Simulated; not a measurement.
# BiS2: further runs on the relaxed cell, part 2 of 4

The task, for BiS2: measure the bulk modulus from energies at several volumes.

DFT PBEsol, scalar-relativistic, plane waves, PAW. The steps go on from the part before.

## Step 3: The cell scaled to 1.03 of its volume

Edit input.yaml of step 2 so:

```diff
@@ -2,5 +2,5 @@
   lattice:
-    - [7.798864521, -1.9764024802, 0.0337540481]
-    - [7.798864521, 1.9764024802, 0.0337540481]
-    - [-6.8719353139, 0.0, 8.7157656908]
+    - [7.9564597994, -2.0163405633, 0.0344361318]
+    - [7.9564597994, 2.0163405633, 0.0344361318]
+    - [-7.0107997032, 0.0, 8.8918892171]
   atoms:
@@ -30,6 +30,2 @@
   eigenvalues: true
-  write_density: true
-  write_potential: true
-  elf: true
-  volumetric_format: npy
 relax:
```

The run is started by

```bash
> dft run input.yaml --threads 8 --pin off --max-ram 22528MiB --backend cpu --events-out ev --progress --plain --runs-dir out
```

Standard output:

```text
Warning: RAYON_NUM_THREADS=8 ignored (pool sized by the plan → 8); use --threads N
basis.fft_grid_basis auto: the FFT boxes are laid along the combinations [[1, -1, 0], [0, 1, 0], [1, 0, 1]] of the cell's own vectors, 4.033, 8.208 and 9.200 Å long. The dense box has 27×60×64 points. Along the cell's own vectors, as sized, it would have 60×60×80, 2.78 times as many. Of the 4 symmetry operations that the crystal satisfies within crystal.symmetry.tolerance (time reversal apart; of a slab, those that keep its plane) the dense box along the cell's own vectors carries 4, and the one as laid loses 2 of those. basis.fft_grid_basis: typed keeps the cell's own vectors: state it where this run's energies or levels are differenced outside the engine with another run's, or held beside a run that keeps those vectors.
[... 7 set-up lines as earlier in the session ...]
Crystal: 12 atoms, lattice volume = 286.278 Å³
Basis set: ecut = 420 eV, 5605 PW (Γ), FFT grids on a1−a2, a2, a1+a3, exchange–correlation on 54×120×128 points (8 copies of the dense FFT grid, shifted against one another)
Bands: 66, of which v1, the nominal top of the filled ones, is band 54 counted from 1 (53 counted from 0)
[... 1 set-up line as earlier in the session ...]
Space group: C2/m (ITA 12), of the structure as read, at distance tolerance 6.6e-5 Å
k-points: 78 of 256
[... 10 set-up lines as earlier in the session ...]
SCF iter   1: F=—  HF=-56050.973431 eV  |F-HF|=—  |Δ(HF+E_count)|=         —  Δρ=5.34e-3  dr2=1.57e-1  ethr=1.77e-3  ⟨swp⟩=6.1  Hψ=20436  notcnv=0  defer=10
preconditioner: auto → Resta (q_TF=auto, 2.319 Å⁻¹)  ε∞=5.4  [insulator: Δε(μ)=0.869 eV  Ē_g=8.614 eV  σ=0.020 eV  W_gap=1.00  n_scr=60 (ndim 8)  ℏωp=18.1 eV  f_vac=0.002  D(μ)=0.00/eV (n_scr^D=0)  ε∞_Penn≈5.4]
SCF iter   2: F=—  HF=-56050.942223 eV  |F-HF|=—  |Δ(HF+E_count)|=   3.12e-2  Δρ=2.82e-3  dr2=4.30e-2  ethr=1.46e-4  ⟨swp⟩=2.0  Hψ=6250  notcnv=0  defer=333
SCF iter   3: F=—  HF=-56050.932907 eV  |F-HF|=—  |Δ(HF+E_count)|=   9.32e-3  Δρ=5.27e-4  dr2=9.08e-4  ethr=3.98e-5  ⟨swp⟩=2.2  Hψ=6932  notcnv=0  defer=444
SCF iter   4: F=—  HF=-56050.932799 eV  |F-HF|=—  |Δ(HF+E_count)|=   1.09e-4  Δρ=1.61e-4  dr2=9.29e-5  ethr=8.41e-7  ⟨swp⟩=2.0  Hψ=8738  notcnv=0  defer=444
SCF iter   5: F=—  HF=-56050.932978 eV  |F-HF|=—  |Δ(HF+E_count)|=   1.79e-4  Δρ=4.28e-5  dr2=6.03e-6  ethr=8.60e-8  ⟨swp⟩=2.0  Hψ=7495  notcnv=0  defer=444
SCF iter   6: F=—  HF=-56050.932980 eV  |F-HF|=—  |Δ(HF+E_count)|=   2.13e-6  Δρ=9.75e-6  dr2=4.72e-7  ethr=5.58e-9  ⟨swp⟩=2.5  Hψ=9078  notcnv=0  defer=444
SCF iter   7: F=-56050.932980 eV  HF=-56050.932980 eV  |F-HF|=5.13e-9  |Δ(HF+E_count)|=   2.33e-7  Δρ=3.36e-6  dr2=2.79e-8  ethr=9.26e-11  ⟨swp⟩=10.5  Hψ=26470  notcnv=0
SCF 1 converged in 7 iterations: F = -56050.932980 eV  dr2 = 2.79e-8
relax step   1: F+E_penalty+E_count = -56050.93298045 eV  Δ(F+E_penalty+E_count) = +0.000e0 eV  max|allowed force component| = 2.059e-1 eV/Å  Δτ_max = 0.0000 Å  P = -2.133 GPa  Ω = 286.278 Å³  fix = [volume]  reactions: volume -2.133 GPa  (7 SCF iters, dr2 threshold 1.00e-7 eV, accepted)
Basis set: ecut = 420 eV, 5613 PW (Γ), FFT grids on a1−a2, a2, a1+a3, exchange–correlation on 54×120×128 points (8 copies of the dense FFT grid, shifted against one another)
Initial density: handed on by an earlier stage of this run
Initial wavefunctions: those handed on with the density
iter 1 solved again at ethr=1.55e-5 eV; its pass at ethr=3.10e-3 eV (dr2=1.68e-2 eV) is discarded
SCF iter   1: F=—  HF=-56050.946601 eV  |F-HF|=—  |Δ(HF+E_count)|=         —  Δρ=2.79e-3  dr2=1.65e-2  ethr=1.55e-5  ⟨swp⟩=3.4  Hψ=25701  notcnv=0
preconditioner: auto → Resta (q_TF=auto, 2.319 Å⁻¹)  ε∞=5.3  [insulator: Δε(μ)=1.028 eV  Ē_g=8.765 eV  σ=0.020 eV  W_gap=1.00  n_scr=62 (ndim 8)  ℏωp=18.1 eV  f_vac=0.002  D(μ)=0.00/eV (n_scr^D=0)  ε∞_Penn≈5.3]
SCF iter   2: F=—  HF=-56050.943604 eV  |F-HF|=—  |Δ(HF+E_count)|=   3.00e-3  Δρ=1.50e-3  dr2=4.95e-3  ethr=1.53e-5  ⟨swp⟩=1.0  Hψ=5151  notcnv=0
SCF iter   3: F=—  HF=-56050.942641 eV  |F-HF|=—  |Δ(HF+E_count)|=   9.63e-4  Δρ=1.94e-4  dr2=1.31e-4  ethr=4.59e-6  ⟨swp⟩=2.5  Hψ=8289  notcnv=0
SCF iter   4: F=—  HF=-56050.942862 eV  |F-HF|=—  |Δ(HF+E_count)|=   2.21e-4  Δρ=5.36e-5  dr2=9.86e-6  ethr=1.21e-7  ⟨swp⟩=2.4  Hψ=9032  notcnv=0
iter 5 did not close the SCF: its close was put off for the readings that it lacked (scf_convergence_deferred on its scf_iter line)
SCF iter   5: F=-56050.942867 eV  HF=-56050.942867 eV  |F-HF|=2.45e-7  |Δ(HF+E_count)|=   4.67e-6  Δρ=1.02e-5  dr2=4.37e-7  ethr=9.13e-9  ⟨swp⟩=2.1  Hψ=7832  notcnv=0
SCF iter   6: F=-56050.942867 eV  HF=-56050.942867 eV  |F-HF|=1.31e-8  |Δ(HF+E_count)|=   3.08e-7  Δρ=2.76e-6  dr2=3.71e-8  ethr=4.04e-10  ⟨swp⟩=4.9  Hψ=22199  notcnv=0
SCF 2 converged in 6 iterations: F = -56050.942867 eV  dr2 = 3.71e-8
relax step   2: F+E_penalty+E_count = -56050.94286734 eV  Δ(F+E_penalty+E_count) = -9.887e-3 eV  max|allowed force component| = 2.326e-1 eV/Å  Δτ_max = 0.0711 Å  P = -0.488 GPa  Ω = 286.278 Å³  energy of the carried Pulay correction = +1.145e-17 eV  fix = [volume]  reactions: volume -0.488 GPa  (6 SCF iters, dr2 threshold 1.20e-6 eV, accepted)
Basis set: ecut = 420 eV, 5607 PW (Γ), FFT grids on a1−a2, a2, a1+a3, exchange–correlation on 54×120×128 points (8 copies of the dense FFT grid, shifted against one another)
iter 1 solved again at ethr=3.17e-6 eV; its pass at ethr=3.10e-3 eV (dr2=3.42e-3 eV) is discarded
SCF iter   1: F=—  HF=-56050.962445 eV  |F-HF|=—  |Δ(HF+E_count)|=         —  Δρ=1.23e-3  dr2=3.41e-3  ethr=3.17e-6  ⟨swp⟩=3.6  Hψ=24917  notcnv=0  defer=2
preconditioner: auto → Resta (q_TF=auto, 2.319 Å⁻¹)  ε∞=5.3  [insulator: Δε(μ)=0.998 eV  Ē_g=8.725 eV  σ=0.020 eV  W_gap=1.00  n_scr=60 (ndim 8)  ℏωp=18.1 eV  f_vac=0.001  D(μ)=0.00/eV (n_scr^D=0)  ε∞_Penn≈5.3]
SCF iter   2: F=—  HF=-56050.961813 eV  |F-HF|=—  |Δ(HF+E_count)|=   6.31e-4  Δρ=6.65e-4  dr2=1.11e-3  ethr=3.16e-6  ⟨swp⟩=1.0  Hψ=5159  notcnv=0  defer=1
SCF iter   3: F=—  HF=-56050.961754 eV  |F-HF|=—  |Δ(HF+E_count)|=   5.95e-5  Δρ=8.74e-5  dr2=3.30e-5  ethr=1.02e-6  ⟨swp⟩=2.7  Hψ=7768  notcnv=0  defer=1
SCF iter   4: F=—  HF=-56050.961752 eV  |F-HF|=—  |Δ(HF+E_count)|=   1.66e-6  Δρ=2.82e-5  dr2=3.15e-6  ethr=3.06e-8  ⟨swp⟩=2.3  Hψ=9416  notcnv=0  defer=1
iter 5 did not close the SCF: its close was put off for the readings that it lacked (scf_convergence_deferred on its scf_iter line)
SCF iter   5: F=-56050.961753 eV  HF=-56050.961753 eV  |F-HF|=6.82e-8  |Δ(HF+E_count)|=   9.58e-7  Δρ=5.33e-6  dr2=1.23e-7  ethr=2.92e-9  ⟨swp⟩=2.0  Hψ=6718  notcnv=0  defer=1
SCF iter   6: F=-56050.961753 eV  HF=-56050.961753 eV  |F-HF|=5.33e-9  |Δ(HF+E_count)|=   7.93e-8  Δρ=1.44e-6  dr2=1.02e-8  ethr=1.14e-10  ⟨swp⟩=4.4  Hψ=19562  notcnv=0
the search or the solves at the SCF's close seem to have found levels that the self-consistency loop had missed (the run counts 1). By its estimate they hold under 1e-12 electrons; where the run keeps them, the occupations were computed again with them
SCF 3 converged in 6 iterations: F = -56050.961753 eV  dr2 = 1.02e-8
relax step   3: F+E_penalty+E_count = -56050.96175328 eV  Δ(F+E_penalty+E_count) = -1.889e-2 eV  max|allowed force component| = 7.038e-2 eV/Å  Δτ_max = 0.0265 Å  P = -1.098 GPa  Ω = 286.278 Å³  energy of the carried Pulay correction = +1.145e-17 eV  fix = [volume]  reactions: volume -1.098 GPa  (6 SCF iters, dr2 threshold 1.20e-6 eV, accepted)
[... 10 lines left out ...]
relax step   4: F+E_penalty+E_count = -56050.96402719 eV  Δ(F+E_penalty+E_count) = -2.274e-3 eV  max|allowed force component| = 4.749e-2 eV/Å  Δτ_max = 0.0240 Å  P = -0.915 GPa  Ω = 286.278 Å³  energy of the carried Pulay correction = +1.145e-17 eV  fix = [volume]  reactions: volume -0.915 GPa  (6 SCF iters, dr2 threshold 3.10e-7 eV, accepted)
[... 11 lines left out ...]
relax step   5: F+E_penalty+E_count = -56050.96451303 eV  Δ(F+E_penalty+E_count) = -4.858e-4 eV  max|allowed force component| = 1.896e-2 eV/Å  Δτ_max = 0.0087 Å  P = -0.903 GPa  Ω = 286.278 Å³  energy of the carried Pulay correction = +2.291e-17 eV  fix = [volume]  reactions: volume -0.903 GPa  (6 SCF iters, dr2 threshold 1.41e-7 eV, accepted)
[... 9 lines left out ...]
relax step   6: F+E_penalty+E_count = -56050.96471010 eV  Δ(F+E_penalty+E_count) = -1.971e-4 eV  max|allowed force component| = 3.722e-3 eV/Å  Δτ_max = 0.0031 Å  P = -0.914 GPa  Ω = 286.278 Å³  fix = [volume]  reactions: volume -0.914 GPa  (6 SCF iters, dr2 threshold 2.25e-8 eV, accepted)
Initial wavefunctions: pseudopotential atomic-orbital guess (no wavefunctions were taken with the density)
iter 1 solved again at ethr=2.47e-7 eV; its pass at ethr=3.10e-3 eV (dr2=2.67e-4 eV) is discarded
SCF iter   1: F=—  HF=-56050.964369 eV  |F-HF|=—  |Δ(HF+E_count)|=         —  Δρ=4.04e-5  dr2=1.26e-7  ethr=2.47e-7  ⟨swp⟩=3.4  Hψ=36239  notcnv=0
eigensolver tolerance schedule: the retry pair's looser diagonalisation over-reported the residual by 2109.82 of it (diagonalisation noise at 0.20 of the residual, at the tolerance the schedule requests for it); recorded, not acted on — ethr = c·dr2/N_el stays at c = 1.0e-1
preconditioner: auto → Resta (q_TF=auto, 2.319 Å⁻¹)  ε∞=5.3  [insulator: Δε(μ)=1.004 eV  Ē_g=8.737 eV  σ=0.020 eV  W_gap=1.00  n_scr=62 (ndim 8)  ℏωp=18.1 eV  f_vac=0.002  D(μ)=0.00/eV (n_scr^D=0)  ε∞_Penn≈5.3]
SCF iter   2: F=—  HF=-56050.964714 eV  |F-HF|=—  |Δ(HF+E_count)|=   3.45e-4  Δρ=2.04e-5  dr2=3.30e-8  ethr=1.17e-10  ⟨swp⟩=3.0  Hψ=12792  notcnv=0
SCF iter   3: F=—  HF=-56050.964720 eV  |F-HF|=—  |Δ(HF+E_count)|=   6.22e-6  Δρ=7.76e-7  dr2=7.09e-10  ethr=3.06e-11  ⟨swp⟩=2.7  Hψ=8844  notcnv=0
iter 4 did not close the SCF: its close was put off for the readings that it lacked (scf_convergence_deferred on its scf_iter line)
SCF iter   4: F=-56050.964720 eV  HF=-56050.964720 eV  |F-HF|=5.09e-11  |Δ(HF+E_count)|=   3.44e-9  Δρ=2.38e-7  dr2=9.42e-11  ethr=1.00e-12  ⟨swp⟩=2.3  Hψ=8064  notcnv=0
iter 5 did not close the SCF: its close was put off for the readings that it lacked (scf_convergence_deferred on its scf_iter line)
SCF iter   5: F=-56050.964720 eV  HF=-56050.964720 eV  |F-HF|=1.46e-11  |Δ(HF+E_count)|=  5.82e-11  Δρ=8.75e-8  dr2=1.39e-11  ethr=1.00e-12  ⟨swp⟩=1.0  Hψ=5148  notcnv=0
iter 6 did not close the SCF: its close was put off for the readings that it lacked (scf_convergence_deferred on its scf_iter line)
SCF iter   6: F=-56050.964720 eV  HF=-56050.964720 eV  |F-HF|=7.28e-12  |Δ(HF+E_count)|=  2.91e-11  Δρ=1.21e-8  dr2=5.83e-13  ethr=1.00e-12  ⟨swp⟩=1.0  Hψ=5148  notcnv=0
iter 7 did not close the SCF: its close was put off for the readings that it lacked (scf_convergence_deferred on its scf_iter line)
SCF iter   7: F=-56050.964720 eV  HF=-56050.964720 eV  |F-HF|=0.00e0  |Δ(HF+E_count)|=  1.46e-11  Δρ=1.20e-8  dr2=2.63e-13  ethr=1.00e-12  ⟨swp⟩=1.0  Hψ=5148  notcnv=0
SCF iter   8: F=-56050.964720 eV  HF=-56050.964720 eV  |F-HF|=1.46e-11  |Δ(HF+E_count)|=    0.00e0  Δρ=5.35e-9  dr2=5.06e-14  ethr=1.00e-12  ⟨swp⟩=1.0  Hψ=10609  notcnv=0
SCF 7 converged in 8 iterations: F = -56050.964720 eV  dr2 = 5.06e-14
relax step   7: F+E_penalty+E_count = -56050.96472019 eV  Δ(F+E_penalty+E_count) = -1.009e-5 eV  max|allowed force component| = 3.699e-3 eV/Å  Δτ_max = 0.0000 Å  P = -0.914 GPa  Ω = 286.278 Å³  fix = [volume]  reactions: volume -0.914 GPa  stress off target by 3.60e-2 GPa on what of the cell is left free  SCF on the basis re-selected at this cell (its energy is not comparable with the rows above)  (8 SCF iters)
basis re-selected at this cell: Δ(F+E_penalty+E_count) = -1.009e-5 eV, ΔP = +0.000 GPa vs the last step (what re-selecting the basis moved, of the pressure what is left beyond the Pulay correction that the steps carried, after the strain that the cell walked since its last selection, with what the two solves' SCF thresholds leave and, on support functions, any second-order correction that the steps lacked; it is no measure of the basis error at this ecutwfc). This SCF's stress stands 3.60e-2 GPa from its target on what of the cell is left free (relax.cell.stress_tol is 1.00e-1 GPa) and its largest allowed force component is 3.70e-3 eV/Å (relax.f_tol is 1.00e-2 eV/Å): within both
SCF converged after 8 iterations
Free energy (F): -56050.964720 eV
Harris-Foulkes:  -56050.964720 eV  (|F-HF|=1.46e-11)
Internal energy: -56050.964720 eV  (E = F + TS)
E sigma→0 (E₀):  -56050.964720 eV
Fermi energy:    8.505103 eV
--- Per-component energies (eV) ---
  E_band       = -453.373400
  E_kinetic    = 2052.770091
  E_local      = -7335.687281  (includes V_loc(G=0)·N_el)
  E_nonlocal   = 2488.660010
  E_hartree    = 2402.352516
  E_xc         = -1369.648868
  E_vxc        = -1274.262960  (∫ρ·V_xc dr)
  E_paw        = -46710.587119  (= ΣΔE_a)
  E_vpaw       = -1189.556467  (= ΣTr[D̂ρ^β])
  E_aug_tail   = -0.001830  (compensation charges beyond the density's cutoff)
  E_ewald      = -7579.676843
  E_core_change = 0.854603  (= ΣΔE_core)
  E_smearing   = -0.000000  (= −TS)
  E_closure    = 0.000000  (closes the sum)
  Σ components = -56050.964720   (vs F -56050.964720, Δ=0.00e0)
--- Forces (eV/Å), atoms counted from 1 ---
  atom   1  Bi     0.00080480     0.00000000     0.00237057
  atom   2  Bi    -0.00022516     0.00000000    -0.00304531
  atom   3  Bi     0.00022516     0.00000000     0.00304531
  atom   4  Bi    -0.00080480     0.00000000    -0.00237057
  atom   5  S     -0.00185625     0.00000000    -0.00369866
  atom   6  S     -0.00187499     0.00000000     0.00070199
  atom   7  S     -0.00072297     0.00000000     0.00269148
  atom   8  S      0.00187499     0.00000000    -0.00070199
  atom   9  S      0.00140313     0.00000000     0.00233390
  atom  10  S      0.00072297     0.00000000    -0.00269148
  atom  11  S      0.00185625     0.00000000     0.00369866
  atom  12  S     -0.00140313     0.00000000    -0.00233390
  max |Σ_I F_I| component: 4.34e-19 eV/Å
--- Stress (GPa, compression-positive) ---
       -0.950042       0.000000       0.002713
        0.000000      -0.904215       0.000000
        0.002713       0.000000      -0.888231
  P = ⅓ Tr σ = -0.9142 GPa (-9.142 kbar)
--- Band table (eV; the first three rows and the last of 78) ---
  k-point 0: bands = ["-14.9098", "-14.9035", "-14.8875", "-14.8872", "-14.8862", "-14.8787", "-14.8639", "-14.8637", "-14.8591", "-14.8558", "-14.8524", "-14.8437", "-14.8379", "-14.8323", "-14.8310", "-14.8273", "-14.8212", "-14.8103", "-14.8099", "-14.7978", "-7.2139", "-6.7938", "-5.5165", "-5.4506", "-4.4396", "-4.2834", "-3.8051", "-3.6489", "-1.4549", "-1.3891", "-1.0183", "-0.3343", "2.5254", "3.3609", "3.5794", "3.6586", "4.3671", "4.6036", "4.7483", "4.8336", "5.0059", "5.0114", "5.4008", "5.7203", "5.8762", "6.1382", "6.3980", "6.6341", "6.9635", "7.0493", "7.1575", "7.5533", "7.7957", "7.9299", "9.2035", "9.2641", "9.7705", "10.0965", "10.2179", "10.5248", "10.5604", "10.8231", "10.9864", "11.3100", "11.3423", "11.3563"]
  k-point 1: bands = ["-14.9098", "-14.9034", "-14.8875", "-14.8870", "-14.8862", "-14.8790", "-14.8639", "-14.8637", "-14.8586", "-14.8562", "-14.8524", "-14.8436", "-14.8379", "-14.8323", "-14.8309", "-14.8273", "-14.8212", "-14.8103", "-14.8099", "-14.7978", "-7.1765", "-6.8380", "-5.5409", "-5.4873", "-4.3251", "-4.2009", "-3.8330", "-3.7497", "-1.4741", "-1.1674", "-1.1322", "-0.4485", "2.5315", "3.0112", "3.4824", "3.9584", "4.3496", "4.5323", "4.6424", "4.9684", "5.1290", "5.4470", "5.4775", "5.7733", "6.0470", "6.2346", "6.3670", "6.5507", "6.6080", "6.8707", "7.2216", "7.5187", "7.5716", "7.7779", "9.1932", "9.6700", "9.8211", "10.1011", "10.1401", "10.4008", "10.4510", "10.8090", "11.1263", "11.3436", "11.4089", "11.4144"]
  k-point 2: bands = ["-14.9098", "-14.9034", "-14.8875", "-14.8869", "-14.8862", "-14.8792", "-14.8639", "-14.8638", "-14.8580", "-14.8568", "-14.8524", "-14.8436", "-14.8379", "-14.8323", "-14.8308", "-14.8273", "-14.8211", "-14.8103", "-14.8100", "-14.7978", "-7.1246", "-6.8972", "-5.5463", "-5.5349", "-4.2205", "-4.0048", "-3.9321", "-3.8864", "-1.3830", "-1.3225", "-0.8515", "-0.6937", "2.5445", "2.8368", "3.5261", "3.6231", "4.4930", "4.5710", "5.0905", "5.0969", "5.1967", "5.3543", "5.5731", "5.8617", "6.2531", "6.3971", "6.4021", "6.4081", "6.4611", "6.8496", "6.9838", "7.0047", "7.5915", "7.7580", "9.3520", "9.6295", "9.9301", "10.1726", "10.2564", "10.2833", "10.5457", "10.5937", "11.1831", "11.2988", "11.4840", "11.4975"]
  k-point 77: bands = ["-14.9099", "-14.9034", "-14.8877", "-14.8877", "-14.8860", "-14.8780", "-14.8641", "-14.8637", "-14.8587", "-14.8568", "-14.8524", "-14.8433", "-14.8385", "-14.8325", "-14.8302", "-14.8270", "-14.8212", "-14.8103", "-14.8098", "-14.7979", "-7.0060", "-6.7814", "-5.9380", "-5.9238", "-4.1003", "-4.0705", "-2.9209", "-2.8568", "-2.5570", "-2.5332", "-0.5339", "-0.4615", "3.1818", "3.5201", "3.8035", "3.8629", "4.1280", "4.1973", "4.2788", "4.3760", "5.4456", "5.5337", "5.8127", "5.8325", "5.9791", "6.3095", "6.4575", "6.4875", "6.6761", "6.7907", "6.8107", "7.0018", "7.5085", "7.5435", "9.3798", "9.5989", "9.8089", "10.0430", "10.6781", "10.7119", "10.7804", "11.0201", "11.2606", "11.3206", "11.4689", "11.7285"]
--- Relaxed structure (6 steps of the walk, 6 accepted, 1 SCFs on fresh bases) ---
  F+E_penalty+E_count = -56050.96472019 eV   max|allowed force component| = 3.699e-3 eV/Å   (the final SCF, on the basis selected at the relaxed cell)
  cell:  # Å, volume = 286.2775 Å³
    - [7.9069812062570675, -2.0103673655052354, 0.0093859678726828]
    - [7.9069812062570675, 2.0103673655052354, 0.0093859678726828]
    - [-6.995649616726053, 1.6752389751411553e-19, 8.996435501300486]
  atoms:
    - { symbol: Bi, position: [0.7047164169283725, 0.7047164169283725, 0.6075057476967731] }
    - { symbol: Bi, position: [0.6042967206711937, 0.6042967206711937, 0.882518755410612] }
    - { symbol: Bi, position: [0.39570327932880656, 0.39570327932880656, 0.11748124458938816] }
    - { symbol: Bi, position: [0.29528358307162766, 0.29528358307162766, 0.39249425230322693] }
    - { symbol: S, position: [0.6549500143844937, 0.6549500143844937, 0.3401446563849092] }
    - { symbol: S, position: [0.21260370646588883, 0.21260370646588883, 0.8474886802848451] }
    - { symbol: S, position: [0.07767532107748104, 0.07767532107748104, 0.03492804001301377] }
    - { symbol: S, position: [0.7873962935341112, 0.7873962935341112, 0.15251131971515478] }
    - { symbol: S, position: [0.9636376143546738, 0.9636376143546738, 0.5513530724797554] }
    - { symbol: S, position: [0.9223246789225191, 0.9223246789225191, 0.9650719599869864] }
    - { symbol: S, position: [0.3450499856155064, 0.3450499856155064, 0.6598553436150909] }
    - { symbol: S, position: [0.03636238564532637, 0.03636238564532637, 0.4486469275202445] }
```

It took 1.8 min on 8 threads of Arm Neoverse V1, shared host; peak memory 1.8 GiB.

The steps of the relaxation:

```
step  energy from step 1 (eV/cell)  largest force component (eV/Å)  pressure (GPa)  volume (Å³)
   1                        0.0000                          0.2059           -2.13       286.28
   2                       -0.0099                          0.2326           -0.49       286.28
   3                       -0.0288                          0.0704           -1.10       286.28
   4                       -0.0310                          0.0475           -0.92       286.28
   5                       -0.0315                          0.0190           -0.90       286.28
   6                       -0.0317                          0.0037           -0.91       286.28
   7                       -0.0317                          0.0037           -0.91       286.28
```

Step 1 is the start. Step 7 repeats the geometry before it on a plane-wave basis chosen anew for that cell, so its energy need not be comparable with the rows above.

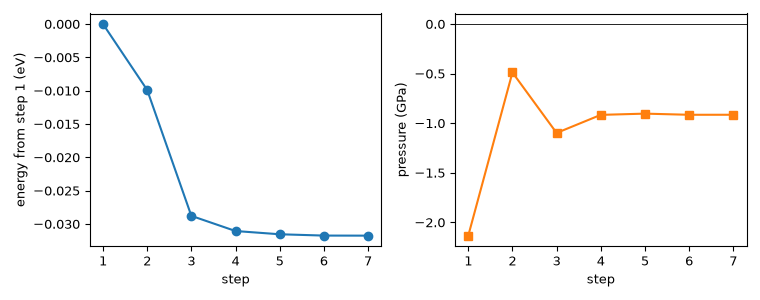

Energy and pressure along the relaxation.

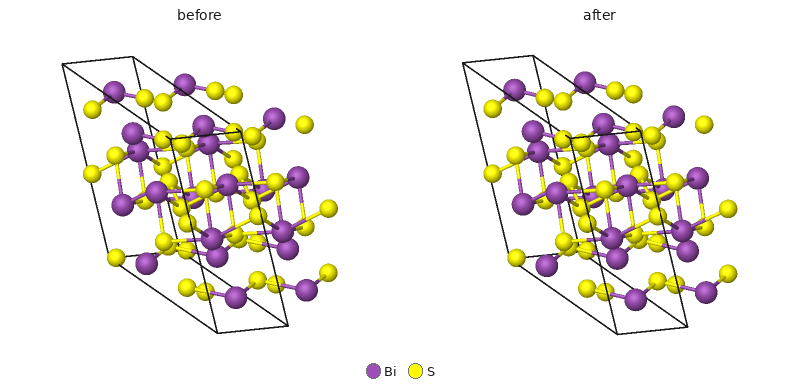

Before and after, at one scale.

Lengths and angles in the start's conventional setting:

|  | before | after | change |
| --- | --- | --- | --- |
| a (Å) | 15.913 | 15.814 | -0.6 % |
| b (Å) | 4.033 | 4.021 | -0.3 % |
| c (Å) | 11.323 | 11.396 | +0.6 % |
| β (°) | 128.01 | 127.80 | -0.2 % |
| volume (Å³/atom) | 23.86 | 23.86 | 0.0 % |
| shortest distance (Å) | 2.081 | 2.067 | -0.7 % |
| space group (0.01 Å) | C2/m | C2/m | same |

Forces and stress were held to the start's 4 operations: a distortion of lower symmetry was not tested.

(Continued in part 3 of 4.)
